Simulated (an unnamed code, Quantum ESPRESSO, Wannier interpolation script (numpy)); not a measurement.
**Mn3SnN: Hall response at cheaper and tighter settings**

Aim: repeat the whole chain for Mn3SnN with tighter settings, and see what each step buys.

Calculated with the unnamed code; PBE, plane waves, spinors with spin–orbit coupling; Wannier interpolation.

**1. Set-up**

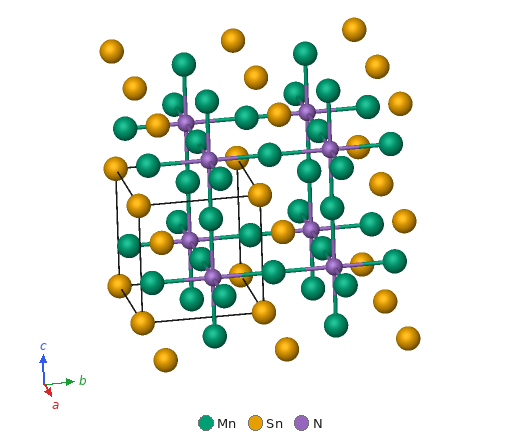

Start, viewed slightly off an axis; manganese teal, tin orange, nitrogen purple. 2×2×2 cells are drawn. Some periodic images of atoms are drawn too.

The cell is taken from the Materials Project. The cell comes from a database of computed structures and need not be a phase that has been made.

**2. The state with spin–orbit coupling, the unnamed code**

Without spin–orbit coupling the Hall response sought here is lost, so the run uses two-component states. It also sets the energy scale for the windows of the Wannier step. With the coupling on, the direction of the moments lowers the symmetry and decides which components may be finite. A path through the zone is solved too, as a test for the model.

Starting order: Gamma4g triangular.

input.yaml reads:

```yaml
crystal:
  lattice:
    - [3.878941, 0.0, 0.0]
    - [0.0, 3.878941, 0.0]
    - [0.0, 0.0, 3.878941]
  atoms:
    - { symbol: Mn, position: [0.0, 0.5, 0.5], spin: 3.0, spin_axis: [-0.81649658, 0.40824829, 0.40824829] }
    - { symbol: Mn, position: [0.5, 0.5, 0.0], spin: 3.0, spin_axis: [0.40824829, 0.40824829, -0.81649658] }
    - { symbol: Mn, position: [0.5, 0.0, 0.5], spin: 3.0, spin_axis: [0.40824829, -0.81649658, 0.40824829] }
    - { symbol: Sn, position: [0.0, 0.0, 0.0] }
    - { symbol: "N", position: [0.5, 0.5, 0.5] }
kpoints:
  mp_grid: { grid: [5, 5, 5] }
  band_path:
    path:
      - [0.0, 0.0, 0.0]
      - [0.0, 0.5, 0.0]
      - [0.5, 0.5, 0.0]
      - [0.0, 0.0, 0.0]
      - [0.5, 0.5, 0.5]
      - [0.0, 0.5, 0.0]
    npoints: 15
scf:
  occupations: { method: fermi_dirac, width: 0.05 }
  n_extra_bands: 42
  max_iter: 120
hamiltonian:
  xc: pbe
  pseudopotentials: { kind: nc_fr }
magnetization:
  noncollinear: true
  spin_orbit: true
basis:
  ecutwfc: 910.0
output:
  write_bands: true
  eigenvalues: true
checkpoint:
  write: ck
```

The run is started by

```sh
dft run input.yaml --threads 16 --pin off --max-ram 30720MiB --backend cpu --events-out ev --progress --plain --runs-dir out
```

Numbers of over 12 decimals in the logs are rounded to 6 here.

What it wrote:

```text
Warning: basis.ecutwfc = 910 eV is below the records' recommended 1306.14654 eV, and the density's cutoff is lower with it unless basis.ecutrho_ratio is high enough to keep the records' density cutoff: compare with a run at a higher cutoff
scf.n_extra_bands = 42 over 64 filled bands (N_el = 64.0): the run solves 106 bands
Engine: dft, x86_64-unknown-linux-gnu
Pseudopotentials: kind: nc_fr
[...]
k-point 0: bands = [... 60 lower, 18.9955, 19.0017, 19.0291, 19.0345, 19.1093, 19.1808, 19.3642, 19.4037, ... 38 higher]
  k-point 1: bands = [... 60 lower, 18.1971, 18.3183, 18.6409, 18.9535, 19.2643, 19.3229, 19.3886, 19.4354, ... 38 higher]
  k-point 2: bands = [... 60 lower, 18.0658, 18.1225, 18.5905, 18.8369, 18.8448, 18.8875, 18.9106, 19.3660, ... 38 higher]
  k-point 18: bands = [... 60 lower, 17.4335, 17.4554, 17.4650, 18.2133, 18.2285, 19.4905, 19.4941, 19.5443, ... 38 higher]
[key lines of the parts left out:]
SCF converged after 15 iterations
Magnetization: |M| = 0.0022 μB,  M = (-0.0013, -0.0013, -0.0013) μB
Free energy (F): -11315.756181 eV
Fermi energy:    18.786701 eV
```

Wall time 12 s (16 threads of Intel Xeon 6975P-C (Granite Rapids), shared host); peak memory 4.1 GiB.

This step gave:

```
Fermi energy  : 18.79 eV
magnetization : 0 μB
```

The run ends non-collinear, in the typed pattern.

The cutoff lies under the one recommended for these potentials, to save time; total energies need not be converged at it.

**3. Overlaps and projections**

Hall sums need up to millions of k-points, far too many to solve directly. Wannier functions carry the Hamiltonian from a coarse mesh to any point. States in the frozen window are kept exactly on the mesh, and the wide outer window gives the s and p orbitals states to project on.

Trial orbitals: Mn 4s, Mn 4p, Mn 3d, Sn 5s, Sn 5p, N 2s and N 2p (70 spinor functions). The windows are counted from the Fermi energy of the run before: outer to 48.0 eV above it, frozen to 2.0 eV.

input.yaml, the sections that differ from step 2:

```yaml
kpoints:
  mp_grid: { grid: [5, 5, 5] }
checkpoint:
  read: ck
  post_process_only: true
output:
  wannier:
    kmesh: [3, 3, 3]
    projections:
      - { species: Mn, l: s, shell: 4 }
      - { species: Mn, l: p, shell: 4 }
      - { species: Mn, l: d, shell: 3 }
      - { species: Sn, l: s, shell: 5 }
      - { species: Sn, l: p, shell: 5 }
      - { species: "N", l: s, shell: 2 }
      - { species: "N", l: p, shell: 2 }
    seedname: w
    disentanglement:
      window: [1.08, 66.79]
      frozen_window: [1.08, 20.79]
      conv_tol: 1.0e-07
      mix: 1.0
    minimise: true
    conv_tol: 1.0e-05
    max_iter: 1500
    write_tb: true
    ahc: { kmesh: [12, 12, 12], sigma_tolerance_s_per_cm: 25.0 }
# crystal, scf, hamiltonian, magnetization, basis: as in step 2
```

What it wrote:

```text
[...]
Mn: the file doesn't list 4p, so it is added from the neutral free atom
[...]
Crystal: 5 atoms, lattice volume = 58.363 Å³
Basis set: ecut = 910 eV, 3743 PW (Γ)
Bands: 106, of which v1, the nominal top of the filled ones, is band 64 counted from 1 (63 counted from 0)
Symmetry: 6 space group operations + 6 with time reversal
[...]
k-points: 19 of 125 (time reversal used)
[...]
WARN: <dir> 2778 periodic images of 2696 elements of H(R) lie 4.88e-4 to 1.95e-3 Å beyond their element's nearest image, near the 9.77e-4 Å window within which an element is shared among its images; whether they share it moves the interpolated H(k) by 6.7e-2 eV (Frobenius norm, root mean square over the Brillouin zone); at the model's own mesh points H(k) does not change
[key lines of the parts left out:]
Magnetization: |M| = 0.0022 μB,  M = (-0.0013, -0.0013, -0.0013) μB
Free energy (F): -11315.756181 eV
Fermi energy:    18.786701 eV
```

Run time: 82 s. Hardware: 16 threads; peak memory 4.2 GiB; 19 min of CPU time.

This step gave:

* gauge-invariant spread: 40.94 Å²
* total spread: 53.12 Å²
* line searches of the spread: 97
* subspace iterations: 51
* mean miss of frozen states between mesh points: 0.01135 eV

**4. Interpolation on dense meshes**

Now the model is summed over the zone. Several meshes show the convergence; the finer ones use the symmetry of the state to skip equivalent points.

A script picks the subspace from the projections, lowers the spread by a short descent, and takes spin and orbital operators from the orthonormalised projections. Pairs of states closer than 0.02 eV are damped in the spin and orbital sums (the key broadening serves the optics alone). Meshes are rounded to multiples of the Wannier mesh, and the results are averaged over the point group, which imposes its zeros and equalities. The tops of the windows are set anew from the energies on the Wannier mesh. The key l_leaves_out drops the listed p shells from the orbital operator. Vectors are given as (σ_yz, σ_zx, σ_xy). The axis is that of the majority spin, which the programs print as a positive magnetization (up less down electrons); the magnetic moment of electrons points against their spin, so papers that count along it give the other sign.

berry.in reads:

```
seed = w
model = projections
fermi_energy = 18.78670
temperature = 300
threads = 16
electrons = 30
moments = -1.701 0.850 0.850  0.850 0.850 -1.701  0.850 -1.701 0.850  0.000 0.000 0.000  -0.000 -0.000 -0.000
meshes = 24 24 24  54 54 54  81 81 81
reduce_mesh = true
outer_window = 1.08 65.88
frozen_window = 1.08 20.79
subspace_iterations = 15
spread_steps = 150
start = atomic
l_leaves_out = 4 5 6  # p shells of the metals
broadening = 0.1
plane = -0.5 -0.0 -0.5  1 0 0  0 0 1
plane_points = 61
node_window = 0.2
node_mesh = 10
tight_binding_limit = true
bands_file = bands.tsv
path = 0 0 0  0 0.5 0  0.5 0.5 0  0 0 0  0.5 0.5 0.5  0 0.5 0
check_window = 1.5
```

The run is started by

```sh
python berry.py berry.in
```

What it wrote:

```text
Wannier interpolation of Berry-phase quantities

 bands 208, functions 70, k-points 27 (3 3 3), neighbours 6
 states in the outer window: 154 to 172; frozen: 39 to 44
 subspace: Omega_I = 40.9137 A^2 after 15 iterations; least singular value of the projections 9.41e-02; spread descent 150 steps; share on the trial orbitals 0.9822
 total spread 53.1643 A^2
   n      centre (A)                     spread (A^2)
   1    0.0007    2.6059    1.9428     0.8511
   2   -0.0011    1.2565    1.9434     0.8567
   3    2.6252    1.9135    0.0014     0.8634
   4    1.9304    1.2776    0.0014     0.8473
   5    1.2736   -0.0015    1.9347     0.8502
   6    1.2560    0.0005    1.9370     0.8570
[...]
sums are averaged over 12 operations of the point group (6 with time reversal)
 Fermi level of the model for 30 electrons at 300 K: 18.7964 eV (+10 meV from the typed one)

 bands on the path within 1.5 eV of the Fermi level: miss against the run's own, r.m.s. 31.5 meV, largest 152 meV (2241 levels)
 model ready after 33 s

 anomalous Hall conductivity at the Fermi level (S/cm)
   mesh            T = 0: yz          zx          xy    |  T: yz          zx          xy       seconds   points summed
   24   24   24        457.7       457.7       457.7  |       401.9       401.9       401.9      14.3     13824
   54   54   54        520.1       520.1       520.1  |       463.4       463.4       463.4      14.7     15660
   81   81   81        485.6       485.6       485.6  |       414.9       414.9       414.9      44.4     49518
 mesh 24 24 24: spin Hall z:xy x:yz y:zx      -8.3      -8.3      -8.3; orbital    1863.9    1863.9    1863.9; Nernst   0.201   0.201   0.201
 mesh 54 54 54: spin Hall z:xy x:yz y:zx      -8.6      -8.6      -8.6; orbital    1884.8    1884.8    1884.8; Nernst  -0.334  -0.334  -0.334
 mesh 81 81 81: spin Hall z:xy x:yz y:zx     -11.0     -11.0     -11.0; orbital    1894.0    1894.0    1894.0; Nernst  -0.123  -0.123  -0.123
 without the off-diagonal position elements, mesh 54 54 54, at T:       463.5       463.5       463.5
 largest part removed by the averaging on the shifted mesh 24 24 24 (noise of model and mesh): ahc 98, shc 57, ohc 90

 at the Fermi level, T = 300 K: states below 30.000, density of states 4.416 /eV a cell
 anomalous Nernst conductivity yz zx xy (A/(m K)):    -0.123    -0.123    -0.123
 plasma energies xx yy zz (eV):    2.905    2.905    2.905
 spin moment of the model (muB):   -0.001   -0.001   -0.001
 orbital moment about the atoms (muB):  -0.0266  -0.0266  -0.0266
 spin Hall conductivity ((hbar/e) S/cm); rows current, columns field
   x         0.0       55.0      -55.0
           -25.3        4.2      -11.0
            25.3       11.0       -4.2
   y        -4.2       25.3       11.0
           -55.0        0.0       55.0
           -11.0      -25.3        4.2
   z         4.2      -11.0      -25.3
            11.0       -4.2       25.3
            55.0      -55.0        0.0
 orbital (atom-centred) Hall conductivity ((hbar/e) S/cm); rows current, columns field
   x         0.0       18.5      -18.5
           -33.5       33.6     1894.0
            33.5    -1894.0      -33.6
   y       -33.6       33.5    -1894.0
           -18.5        0.0       18.5
          1894.0      -33.5       33.6
   z        33.6     1894.0      -33.5
         -1894.0      -33.6       33.5
            18.5      -18.5        0.0
[...]
curvature map on 61 x 61 points: largest |Omega| x y z (A^2)     3966.6      177.5     4433.6

 touching points of neighbouring bands within 0.2 eV: 40 found (16 s; the search isn't exhaustive)
    k (fractional)              lower band  E-EF (eV)  Chern number
   0.0208   0.0206   0.0077       28       0.171       -1
   0.0002  -0.2819  -0.4694       31       0.152 line or unresolved
  -0.2823  -0.0082   0.4871       31       0.151 line or unresolved
  -0.4950   0.1799   0.0734       30      -0.015 line or unresolved
   0.0007  -0.4760  -0.2820       31       0.153 line or unresolved
  -0.4776  -0.2821  -0.0001       31       0.152 line or unresolved
  -0.2823  -0.4751   0.0002       31       0.152 line or unresolved
   0.4919  -0.0061  -0.2825       31       0.151 line or unresolved
  -0.4181   0.0136   0.0135       31       0.047       -1
   0.0130  -0.4184   0.0135       31       0.047       -1
   0.0136   0.0134  -0.4183       31       0.047       -1
   0.0505   0.1474   0.4977       30      -0.029 line or unresolved
   0.4457  -0.0748  -0.0759       31       0.113       +1
  -0.4957   0.0579   0.1597       30      -0.023 line or unresolved
   0.0678   0.4993   0.1746       30      -0.017 line or unresolved
  -0.0763  -0.0769   0.4478       31       0.114       +1
   0.1713   0.0661   0.4930       30      -0.018       -1
  -0.0691  -0.1734  -0.4988       30      -0.015       +1
  -0.0767   0.4478  -0.0779       31       0.116       +1
  -0.1637   0.4633   0.2214       30      -0.078 line or unresolved
  -0.1320   0.4948   0.2217       30      -0.047 line or unresolved
  -0.0663  -0.4951  -0.1740       30      -0.018 line or unresolved
  -0.0530   0.0296   0.4940       30      -0.070       -1
  -0.0315   0.1376  -0.3985       30       0.035 line or unresolved
   0.4953  -0.0474   0.0342       30      -0.070       -1
  -0.0008  -0.0008   0.4073       30       0.039       -1
  -0.0008   0.4074  -0.0008       30       0.038       -1
   0.4965  -0.0635  -0.1686       30      -0.020 line or unresolved
   0.4072  -0.0008  -0.0009       30       0.039       -1
   0.4911   0.0271  -0.0564       30      -0.070       -1
   0.0297   0.4927  -0.0545       30      -0.068       -1
   0.4864   0.0433   0.1324       30      -0.033 line or unresolved
  -0.0500   0.4926   0.0300       30      -0.073       -1
   0.1342  -0.3396  -0.0482       30       0.158 line or unresolved
   0.0443   0.4763   0.1336       30      -0.029 line or unresolved
   0.2825   0.4852  -0.0011       31       0.151 line or unresolved
   0.0284  -0.0537   0.4902       30      -0.070       -1
   0.4818   0.1318   0.0453       30      -0.031 line or unresolved
   0.4884  -0.1825  -0.0715       30      -0.017 line or unresolved
  -0.4029  -0.0322   0.1358       30       0.030 line or unresolved

 done after 149 s
```

The job ended after 2.5 min (16 threads; peak memory 0.73 GiB).

The model follows the run's bands within 1.5 eV of the Fermi energy to 31 meV r.m.s. and 152 meV at worst, inside the 50 and 400 meV that were set as limits.

On the meshes from coarse to fine the Hall conductivity along the Hall vector at 300 K reads 696, 803 and 719 S/cm. The last step changes it by about 12 %, so the sum is not converged.

T = 300 K, mesh [81, 81, 81]. Anomalous Hall conductivity, yz = zx = xy against shift of the Fermi energy, zero at the neutral filling:

```
shift of the Fermi energy (eV)  anomalous Hall conductivity, yz = zx = xy (S/cm)
                         -1.50                                               235
                         -1.25                                             -14.9
                         -1.00                                             -14.6
                         -0.75                                              -290
                         -0.50                                              -177
                         -0.25                                             -11.7
                          0.00                                               415
                          0.25                                               180
                          0.50                                              -442
                          0.75                                              -405
                          1.00                                              -280
                          1.25                                              -372
                          1.50                                              -353
```

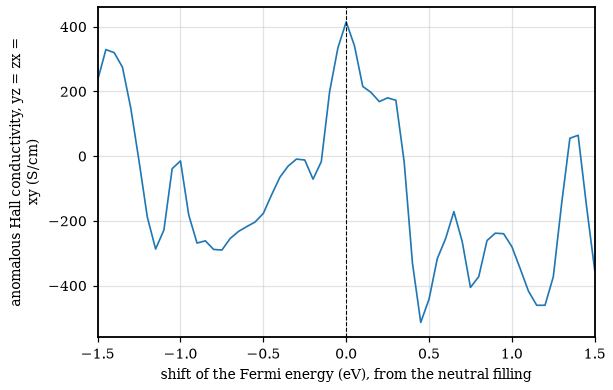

Anomalous Hall conductivity, yz = zx = xy, plotted against shift of the Fermi energy.

**5. The state with spin–orbit coupling, the unnamed code**

The chain is run anew with the cutoff, the self-consistent mesh, the Wannier mesh and the top of the frozen window raised together, so their effects aren't told apart.

Starting order: Gamma4g triangular.

input.yaml, the sections that differ from step 3:

```yaml
kpoints:
  mp_grid: { grid: [6, 6, 6] }
  band_path:
    path:
      - [0.0, 0.0, 0.0]
      - [0.0, 0.5, 0.0]
      - [0.5, 0.5, 0.0]
      - [0.0, 0.0, 0.0]
      - [0.5, 0.5, 0.5]
      - [0.0, 0.5, 0.0]
    npoints: 15
basis:
  ecutwfc: 1040.0
output:
  write_bands: true
  eigenvalues: true
checkpoint:
  write: ck
# crystal, scf, hamiltonian, magnetization: as in step 3
```

The run is started by

```sh
dft run input.yaml --threads 16 --pin off --max-ram 30720MiB --backend cpu --events-out ev --progress --plain --runs-dir out
```

What it wrote:

```text
[...]
Crystal: 5 atoms, lattice volume = 58.363 Å³
Basis set: ecut = 1040 eV, 4457 PW (Γ)
Bands: 106, of which v1, the nominal top of the filled ones, is band 64 counted from 1 (63 counted from 0)
Symmetry: 6 space group operations + 6 with time reversal
[...]
k-points: 32 of 216 (time reversal used)
[...]
k-point 0: bands = [... 60 lower, 18.9985, 19.0042, 19.0261, 19.0376, 19.1046, 19.1968, 19.3615, 19.4013, ... 38 higher]
  k-point 1: bands = [... 60 lower, 18.2885, 18.4146, 18.6612, 18.9651, 19.2478, 19.3136, 19.3754, 19.4234, ... 38 higher]
  k-point 2: bands = [... 60 lower, 17.9918, 18.0779, 18.5904, 18.8581, 18.9944, 19.0408, 19.0714, 19.3523, ... 38 higher]
  k-point 31: bands = [... 60 lower, 17.1851, 17.2185, 17.2985, 18.0145, 18.0149, 19.4484, 19.4577, 19.4742, ... 38 higher]
[key lines of the parts left out:]
SCF converged after 15 iterations
Magnetization: |M| = 0.0017 μB,  M = (-0.0010, -0.0010, -0.0010) μB
Free energy (F): -11317.329686 eV
Fermi energy:    18.789127 eV
```

Wall time 23 s (16 threads); peak memory 5 GiB; 5.2 min of CPU time.

Read from the output:

* Fermi energy: 18.79 eV
* magnetization: 0 μB

The run ends non-collinear, in the typed pattern.

Against the run before, the free energy moves by -315 meV an atom.

**6. Overlaps and projections**

The Wannier step is made anew for this run.

Trial orbitals: Mn 4s, Mn 4p, Mn 3d, Sn 5s, Sn 5p, N 2s and N 2p (70 spinor functions). The windows are counted from the Fermi energy of the run before: outer to 48.0 eV above it, frozen to 3.0 eV.

input.yaml, the sections that differ from step 5:

```yaml
kpoints:
  mp_grid: { grid: [6, 6, 6] }
checkpoint:
  read: ck
  post_process_only: true
output:
  wannier:
    kmesh: [4, 4, 4]
    projections:
      - { species: Mn, l: s, shell: 4 }
      - { species: Mn, l: p, shell: 4 }
      - { species: Mn, l: d, shell: 3 }
      - { species: Sn, l: s, shell: 5 }
      - { species: Sn, l: p, shell: 5 }
      - { species: "N", l: s, shell: 2 }
      - { species: "N", l: p, shell: 2 }
    seedname: w
    disentanglement:
      window: [1.07, 66.79]
      frozen_window: [1.07, 21.79]
      conv_tol: 1.0e-07
      mix: 1.0
    minimise: true
    conv_tol: 1.0e-05
    max_iter: 1500
    write_tb: true
    ahc: { kmesh: [12, 12, 12], sigma_tolerance_s_per_cm: 50.0 }
# crystal, scf, hamiltonian, magnetization, basis: as in step 5
```

What it wrote:

```text
[...]
Mn: the file doesn't list 4p, so it is added from the neutral free atom
[...]
Crystal: 5 atoms, lattice volume = 58.363 Å³
Basis set: ecut = 1040 eV, 4457 PW (Γ)
Bands: 106, of which v1, the nominal top of the filled ones, is band 64 counted from 1 (63 counted from 0)
Symmetry: 6 space group operations + 6 with time reversal
[...]
k-points: 32 of 216 (time reversal used)
[...]
k-point 0: bands = [... 60 lower, 18.9985, 19.0042, 19.0261, 19.0376, 19.1046, 19.1968, 19.3615, 19.4013, ... 38 higher]
  k-point 1: bands = [... 60 lower, 18.2885, 18.4146, 18.6612, 18.9651, 19.2478, 19.3136, 19.3754, 19.4234, ... 38 higher]
  k-point 2: bands = [... 60 lower, 17.9918, 18.0779, 18.5904, 18.8581, 18.9944, 19.0408, 19.0714, 19.3523, ... 38 higher]
  k-point 31: bands = [... 60 lower, 17.1851, 17.2185, 17.2985, 18.0145, 18.0149, 19.4484, 19.4577, 19.4742, ... 38 higher]
[...]
[key lines of the parts left out:]
Magnetization: |M| = 0.0017 μB,  M = (-0.0010, -0.0010, -0.0010) μB
Free energy (F): -11317.329686 eV
Fermi energy:    18.789127 eV
```

Elapsed: 88 s, on 16 threads; peak memory 9.1 GiB.

This step gave:

| Quantity | Value |
| --- | --- |
| gauge-invariant spread | 43.06 Å² |
| total spread | 55.60 Å² |
| line searches of the spread | 119 |
| subspace iterations | 73 |
| mean miss of frozen states between mesh points | 0.008706 eV |

The run warns that some states missed the solver's threshold; the test on the path below shows whether that reached the model.

(Part 1 of 3 ends here.)

[Logs and program files are shortened in this print: banners, set-up blocks, solver, clock and traceback lines can be left out without a mark of their own.]

[Logs are printed without paths, hosts, clocks, repeated set-up lines and the standing remarks that a program may print on its own settings, such as how far it seeks lower states.]

[Hosts, paths, dates, database ids (printed as entryN), source tags and the programs' standing remarks are cut or masked in the printed files.]

[Where a cell is said to come from a database of computed structures, the database is the Materials Project.]

[Lattice constants of own cells that a recipe calls measured were typed without a cited source.]

[This study's Quantum ESPRESSO runs used version 7.5.]
